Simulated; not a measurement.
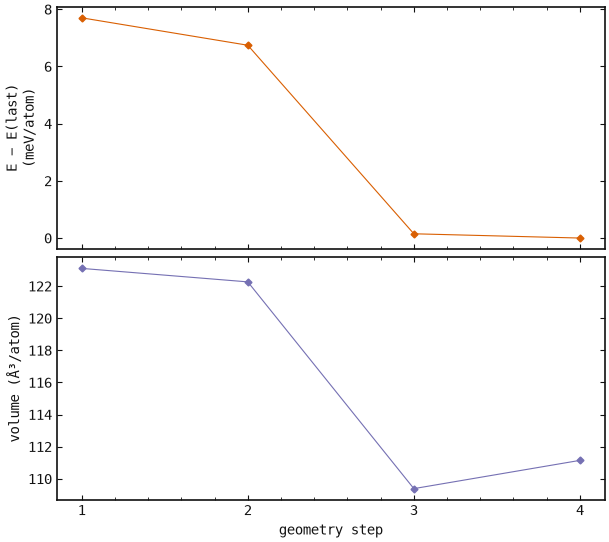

History of a geometry optimisation. Atoms and cell relax. A closing SCF on a freshly chosen basis isn't drawn.

The run: Cs (Fm-3m, 1 atom in the cell), by DFT PBE+D3(BJ), scalar-relativistic, plane waves, PAW; cutoff 420 eV, 10×10×10 k-mesh, Gaussian smearing of 0.1 eV.

Question: How did it end, and what did it gain?

Answer: The optimisation met its thresholds at geometry 4, counting the start as the first. The energy fell by about 7.7 meV/atom from the first step to the last. All forces vanish by symmetry, so only the cell moves.

Question: Was the starting cell too large or too small?

Answer: The volume shrinks from 123.1 to 111.1 Å³ per atom (−10 %), overshooting to 109.4 at step 3. The start was expanded.

Timing: the PBE+D3(BJ) cell relaxation behind this needed 16 s of wall time on 2 threads (processor not recorded). The program was a development build.
